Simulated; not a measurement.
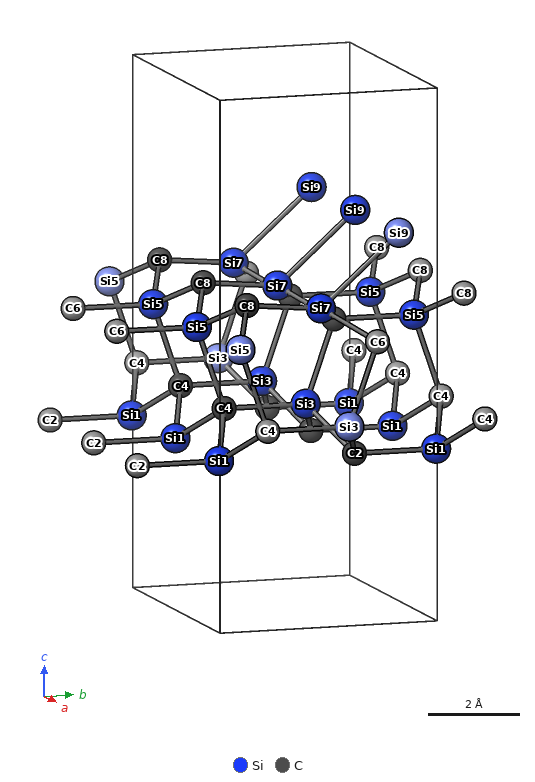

Fig. 1: The input geometry (ball-and-stick view of the 2 × 1 repeat of the cell, with the vacuum cut short, seen slightly off an axis; neighbours outside the cell are drawn fainter; atoms are numbered from 1 in the order of the input). An atom can appear more than once, as a periodic image.

Si5C4: geometry relaxation (part 1 of 3)

System: Si5C4 (slab, 9 atoms in the cell).
Method: DFT PBE, scalar-relativistic, plane waves, PAW, PAW set soft_1, spin-polarised.

The structure derives from an entry of the Crystallography Open Database. The input holds or restrains some coordinates. Forces given for the steps count only the free coordinates. Figures and captions count atoms from 1; the log counts them from 0 in places.

### The input
```yaml
crystal:
  lattice:
    - [3.0920147377, 0.0, 0.0]
    - [0.0, 5.07382095, 0.0]
    - [0.0, 0.0, 18.9686852044]
  atoms:
    - { symbol: Si, position: [0.0, 0.9954360498, 0.2108738669] }
    - { symbol: C, position: [0.0, 0.6195639502, 0.2108738669] }
    - { symbol: Si, position: [0.5, 0.4954360498, 0.2579297257] }
    - { symbol: C, position: [0.5, 0.1195639502, 0.2579297257] }
    - { symbol: Si, position: [0.5, 0.9936729075, 0.3565277077] }
    - { symbol: C, position: [0.5, 0.6250368441, 0.3569005348] }
    - { symbol: Si, position: [0.0, 0.465051004, 0.3853429996] }
    - { symbol: C, position: [0.0, 0.1238203333, 0.3937376325] }
    - { symbol: Si, position: [0.1666666667, 0.790487, 0.474956039], spin: 2.0 }
basis:
  ecutwfc: 420
kpoints:
  mp_grid: { grid: [9, 5, 1] }
hamiltonian:
  xc: pbe
  pseudopotentials: { kind: paw, paw: { folder: soft_1 } }
scf:
  occupations: { method: gaussian, width: 0.05 }
output:
  forces: true
  eigenvalues: true
  populations: true
  write_density: true
  write_potential: true
  elf: true
  volumetric_format: npy
magnetization:
  spin_polarized: true
relax:
  adjacent_minimum: "off"
  f_tol: 0.025
  max_steps: 16
  constraints: [{ sites: [0, 1, 2, 3, 4, 5, 6, 7] }, { sites: [8], fix: xy }]
efield:
  axis: 3
  dipole_correction: true
  ramp_width: 0.04
```

Machine: 2 threads of AMD EPYC (Zen 3), 32 GiB of memory available, shared host.

Command:
```bash
dft run input.yaml --threads 2 --pin off --max-ram 6144MiB --backend cpu --events-out ev --progress --plain --runs-dir out
```

### The program's output
```
Engine: dft, x86_64-unknown-linux-gnu
Pseudopotentials: kind: paw
Pseudopotential: Si, paw, valence charge 4, recommended cutoff 420 eV (normal), [file]
Pseudopotential: C, paw, valence charge 4, recommended cutoff 420 eV (normal), [file]
Functional definition: PBE
  parameter kappa = 0.804
  parameter beta = 0.06672455060314922
  exchange = pbe_x(kappa = kappa, mu = beta*pi^2/3)
  correlation = pbe_c(beta = beta)
Crystal: 9 atoms, lattice volume = 297.587 Å³
Basis set: ecut = 420 eV, 5805 PW (Γ), exchange–correlation on 48×72×256 points (8 copies of the dense FFT grid, shifted against one another)
Bands: 28, of which v1, the nominal top of the filled ones, is band 18 counted from 1 (17 counted from 0)
Symmetry: 1 space group operations
k-points: 23 of 45 (time reversal used)
Non-local potential: Si, projectors of the file, l = 0: 2, l = 1: 2, l = 2: 1
Non-local potential: C, projectors of the file, l = 0: 2, l = 1: 2, l = 2: 1
PAW form: soft (Blöchl's): semilocal exchange-correlation on the pseudo side does not see the compensation charge
PAW one-centre angular grid: Si, 110 points (default); XC on 64 Gauss nodes
PAW one-centre angular grid: C, 110 points (default); XC on 64 Gauss nodes
Initial density: superposition of atomic densities (neutral atoms: chi_scale 0, normalization atom)
Starting moments: Σ|m| = 2 μB on 1 of 9 sites
Initial wavefunctions: pseudopotential atomic-orbital guess
Functional: x = pbe(κ = 0.804, μ = 0.2195149727645171), c = pbe(β = 0.06672455060314922)
SCF iter   1: F=—  HF=-4186.181839 eV  |F-HF|=—  |Δ(HF+E_count)|=         —  Δρ=4.37e-2 (↑4.37e-2 ↓4.20e-2)  dr2=3.50e1  dr2_m=2.65e-1  M=0.390 μB ∫|m|=0.514 μB  β_m=0.30  ethr=3.10e-3  p=0.000 e·Å  D=4.04e-8 V/Å  ΔV_dip=-0.00 eV  dr2_dipole=3.68e-1  V_vac-E_F(+/−)=6.47/6.47 eV  ⟨swp⟩=11.1  Hψ=10042  notcnv=0  defer=34
efield: sawtooth ramp at fractional position 0.8229 (placed from the atoms, in the widest stretch of the axis that holds none; the zero of the levels goes with the place), width 0.0400; the density the first Hamiltonian is built on has a dipole p = 0.000 e·Å; the dipole correction subtracts the counter field D = 4.04e-8 V/Å, which shifts the + side's vacuum level by -0.00 eV against the − side's; the planar-averaged density in the ramp window peaks in size at 9.1e-8 e/Å³
preconditioner: auto → LDOS  [metal: Δε(μ)=0.034 eV  Ē_g=11.490 eV  σ=0.050 eV  W_gap=0.36  n_scr=28 (ndim 8)  ℏωp=12.9 eV  f_vac=0.530  D(μ)=2.29/eV (n_scr^D=6)]
spin=Collinear: LDOS preconditioning applied to the charge; magnetization (m = ρ↑ − ρ↓) channel mixes plain (no charge-response kernel on spin).
SCF iter   2: F=—  HF=-4180.233639 eV  |F-HF|=—  |Δ(HF+E_count)|=    5.95e0  Δρ=2.44e-2 (↑2.44e-2 ↓2.30e-2)  dr2=1.18e1  dr2_m=1.50e-1  M=0.269 μB ∫|m|=0.406 μB  β_m=0.30  ethr=3.10e-3  p=0.047 e·Å  D=2.87e-2 V/Å  ΔV_dip=-0.54 eV  dr2_dipole=3.13e-4  V_vac-E_F(+/−)=5.67/6.22 eV  ⟨swp⟩=3.3  Hψ=3186  notcnv=0  defer=191  κ⁻¹=1.0e0(r=1)
preconditioner: auto → Resta (q_TF=auto, 1.919 Å⁻¹)  ε∞=2.4  [insulator: Δε(μ)=0.147 eV  Ē_g=10.929 eV  σ=0.050 eV  W_gap=0.96  n_scr=28 (ndim 8)  ℏωp=12.9 eV  f_vac=0.536  D(μ)=0.19/eV (n_scr^D=2)  ε∞_Penn≈2.4  vacuum switching on, ρ_ref=8.7e-3 e/Å³]
spin=Collinear: Resta preconditioning applied to the charge; magnetization (m = ρ↑ − ρ↓) channel mixes plain (no charge-response kernel on spin).
SCF iter   3: F=—  HF=-4177.872546 eV  |F-HF|=—  |Δ(HF+E_count)|=    2.36e0  Δρ=1.00e-2 (↑1.00e-2 ↓8.11e-3)  dr2=3.22e0  dr2_m=6.67e-2  M=0.454 μB ∫|m|=0.510 μB  β_m=0.30  ethr=3.10e-3  p=-0.032 e·Å  D=-1.96e-2 V/Å  ΔV_dip=0.37 eV  dr2_dipole=1.32e0  V_vac-E_F(+/−)=4.98/4.61 eV  ⟨swp⟩=4.3  Hψ=3245  notcnv=0  defer=193  κ⁻¹=2.5e-1(r=2)
SCF iter   4: F=—  HF=-4177.802977 eV  |F-HF|=—  |Δ(HF+E_count)|=   6.96e-2  Δρ=8.18e-3 (↑7.12e-3 ↓8.18e-3)  dr2=1.24e0  dr2_m=4.49e-2  M=0.265 μB ∫|m|=0.358 μB  β_m=0.30  ethr=3.10e-3  p=0.099 e·Å  D=6.00e-2 V/Å  ΔV_dip=-1.14 eV  dr2_dipole=4.83e-1  V_vac-E_F(+/−)=4.18/5.32 eV  ⟨swp⟩=3.7  Hψ=2127  notcnv=0  defer=189  κ⁻¹=3.0e-2(r=3)
SCF iter   5: F=—  HF=-4177.746470 eV  |F-HF|=—  |Δ(HF+E_count)|=   5.65e-2  Δρ=5.02e-3 (↑4.59e-3 ↓5.02e-3)  dr2=1.48e-1  dr2_m=2.48e-2  M=0.325 μB ∫|m|=0.365 μB  β_m=0.30  ethr=3.10e-3  p=0.042 e·Å  D=2.54e-2 V/Å  ΔV_dip=-0.48 eV  dr2_dipole=8.68e-3  V_vac-E_F(+/−)=4.46/4.94 eV  ⟨swp⟩=2.2  Hψ=1440  notcnv=0  defer=192  κ⁻¹=3.9e-3(r=4)
SCF iter   6: F=—  HF=-4177.763004 eV  |F-HF|=—  |Δ(HF+E_count)|=   1.65e-2  Δρ=3.26e-3 (↑3.26e-3 ↓3.19e-3)  dr2=5.21e-2  dr2_m=1.64e-2  M=0.294 μB ∫|m|=0.331 μB  β_m=0.30  ethr=4.10e-4  p=0.030 e·Å  D=1.82e-2 V/Å  ΔV_dip=-0.35 eV  dr2_dipole=1.04e-2  V_vac-E_F(+/−)=4.44/4.79 eV  ⟨swp⟩=3.1  Hψ=2297  notcnv=0  defer=195  κ⁻¹=1.7e-3(r=5)
SCF iter   7: F=—  HF=-4177.781631 eV  |F-HF|=—  |Δ(HF+E_count)|=   1.86e-2  Δρ=2.19e-3 (↑2.01e-3 ↓2.19e-3)  dr2=4.99e-3  dr2_m=1.12e-2  M=0.241 μB ∫|m|=0.285 μB  β_m=0.57  ethr=1.45e-4  p=0.037 e·Å  D=2.28e-2 V/Å  ΔV_dip=-0.43 eV  dr2_dipole=1.90e-4  V_vac-E_F(+/−)=4.36/4.80 eV  ⟨swp⟩=3.2  Hψ=2137  notcnv=0  defer=195
Mixer restart at iter 7: flushing history
spin-set hold released at iteration 7 (site moments contracting): the magnetisation degrees of freedom join the quasi-Newton model from the next iteration; the mixer history was flushed
SCF iter   8: F=—  HF=-4177.803886 eV  |F-HF|=—  |Δ(HF+E_count)|=   2.23e-2  Δρ=1.61e-3 (↑1.61e-3 ↓1.30e-3)  dr2=1.30e-2  dr2_m=5.24e-3  M=0.203 μB ∫|m|=0.251 μB  β_m=0.60  ethr=1.38e-5  p=0.034 e·Å  D=2.10e-2 V/Å  ΔV_dip=-0.40 eV  dr2_dipole=6.63e-3  V_vac-E_F(+/−)=4.37/4.77 eV  ⟨swp⟩=2.3  Hψ=2104  notcnv=0  defer=195  κ⁻¹=1.0e0(r=1)
density mixer auto → broyden: no gap read (density of states about μ 0.66 of a free-electron gas's, 28 screened modes)
SCF iter   9: F=—  HF=-4177.808087 eV  |F-HF|=—  |Δ(HF+E_count)|=   4.20e-3  Δρ=1.21e-3 (↑1.15e-3 ↓1.21e-3)  dr2=1.54e-3  dr2_m=3.40e-3  M=0.187 μB ∫|m|=0.243 μB  β_m=1.20  ethr=1.38e-5  p=0.042 e·Å  D=2.53e-2 V/Å  ΔV_dip=-0.48 eV  dr2_dipole=1.01e-6  V_vac-E_F(+/−)=4.33/4.81 eV  ⟨swp⟩=1.6  Hψ=1281  notcnv=0  defer=195  κ⁻¹=3.1e-2(r=2)
SCF iter  10: F=—  HF=-4177.821114 eV  |F-HF|=—  |Δ(HF+E_count)|=   1.30e-2  Δρ=4.76e-4 (↑4.76e-4 ↓3.12e-4)  dr2=5.43e-3  dr2_m=2.43e-4  M=0.178 μB ∫|m|=0.267 μB  β_m=1.20  ethr=4.28e-6  p=0.047 e·Å  D=2.84e-2 V/Å  ΔV_dip=-0.54 eV  dr2_dipole=2.50e-3  V_vac-E_F(+/−)=4.28/4.82 eV  ⟨swp⟩=3.6  Hψ=3003  notcnv=0  defer=195  κ⁻¹=4.3e-3(r=3)
SCF iter  11: F=—  HF=-4177.821445 eV  |F-HF|=—  |Δ(HF+E_count)|=   3.31e-4  Δρ=2.71e-4 (↑2.71e-4 ↓1.87e-4)  dr2=7.12e-4  dr2_m=6.75e-5  M=0.178 μB ∫|m|=0.284 μB  β_m=1.20  ethr=4.28e-6  p=0.050 e·Å  D=3.05e-2 V/Å  ΔV_dip=-0.58 eV  dr2_dipole=2.06e-4  V_vac-E_F(+/−)=4.27/4.85 eV  ⟨swp⟩=2.6  Hψ=1915  notcnv=0  defer=195  κ⁻¹=1.7e-3(r=4)
SCF iter  12: F=—  HF=-4177.821548 eV  |F-HF|=—  |Δ(HF+E_count)|=   1.02e-4  Δρ=9.95e-5 (↑9.51e-5 ↓9.95e-5)  dr2=1.47e-4  dr2_m=6.34e-6  M=0.179 μB ∫|m|=0.309 μB  β_m=1.20  ethr=1.98e-6  p=0.053 e·Å  D=3.20e-2 V/Å  ΔV_dip=-0.61 eV  dr2_dipole=4.34e-5  V_vac-E_F(+/−)=4.26/4.86 eV  ⟨swp⟩=2.1  Hψ=1869  notcnv=0  defer=192  κ⁻¹=6.8e-4(r=5)
SCF iter  13: F=—  HF=-4177.821515 eV  |F-HF|=—  |Δ(HF+E_count)|=   3.30e-5  Δρ=4.61e-5 (↑4.61e-5 ↓4.11e-5)  dr2=1.82e-5  dr2_m=2.68e-6  M=0.179 μB ∫|m|=0.318 μB  β_m=1.20  ethr=4.07e-7  p=0.052 e·Å  D=3.17e-2 V/Å  ΔV_dip=-0.60 eV  dr2_dipole=4.50e-6  V_vac-E_F(+/−)=4.26/4.86 eV  ⟨swp⟩=2.0  Hψ=1851  notcnv=0  defer=192  κ⁻¹=1.0e-4(r=6)
SCF iter  14: F=—  HF=-4177.821535 eV  |F-HF|=—  |Δ(HF+E_count)|=   2.06e-5  Δρ=2.21e-5 (↑2.18e-5 ↓2.21e-5)  dr2=2.19e-6  dr2_m=8.32e-7  M=0.179 μB ∫|m|=0.316 μB  β_m=1.20  ethr=4.34e-8  p=0.052 e·Å  D=3.14e-2 V/Å  ΔV_dip=-0.60 eV  dr2_dipole=4.37e-8  V_vac-E_F(+/−)=4.26/4.86 eV  ⟨swp⟩=28.7  Hψ=17103  notcnv=0  κ⁻¹=4.0e-5(r=7)
SCF iter  15: F=—  HF=-4177.821541 eV  |F-HF|=—  |Δ(HF+E_count)|=   6.09e-6  Δρ=9.39e-6 (↑8.15e-6 ↓9.39e-6)  dr2=5.79e-7  dr2_m=9.51e-8  M=0.179 μB ∫|m|=0.314 μB  β_m=1.20  ethr=6.08e-9  p=0.052 e·Å  D=3.14e-2 V/Å  ΔV_dip=-0.60 eV  dr2_dipole=7.65e-9  V_vac-E_F(+/−)=4.26/4.85 eV  ⟨swp⟩=14.9  Hψ=11973  notcnv=0  κ⁻¹=7.7e-6(r=8)
SCF iter  16: F=-4177.821542 eV  HF=-4177.821542 eV  |F-HF|=3.53e-8  |Δ(HF+E_count)|=   9.85e-7  Δρ=3.42e-6 (↑3.42e-6 ↓3.14e-6)  dr2=1.46e-7  dr2_m=4.43e-9  M=0.179 μB ∫|m|=0.312 μB  ethr=1.61e-9  p=0.052 e·Å  D=3.14e-2 V/Å  ΔV_dip=-0.60 eV  dr2_dipole=2.39e-8  V_vac-E_F(+/−)=4.26/4.85 eV  ⟨swp⟩=14.2  Hψ=11357  notcnv=0
SCF 1 converged in 16 iterations: F = -4177.821542 eV  dr2 = 1.46e-7
  greatest PAW one-centre occupation: 0.712 electrons in one spin orbital (limit 2), on the Si atom at site 8 (counted from 0), in its partial waves of l = 0
relax step   1: F+E_penalty+E_count = -4177.82154236 eV  Δ(F+E_penalty+E_count) = +0.000e0 eV  max|allowed force component| = 3.070e-1 eV/Å  Δτ_max = 0.0000 Å  (16 SCF iters, dr2 threshold 1.56e-5 eV, accepted)
Initial density: handed on by an earlier stage of this run
Starting moments: Σ|m| = 2 μB on 1 of 9 sites; this step starts from the density that it was given
Initial wavefunctions: those handed on with the density
iter 1 solved again at ethr=3.76e-6 eV; its pass at ethr=3.10e-3 eV (dr2=1.36e-3 eV) is discarded
```

Timing: the PBE relaxation behind this (9 atoms in its input) took 1.8 min (wall time) on 2 threads of AMD EPYC 7R43 (Zen 3). The machine was shared with other jobs. The program was a development build.
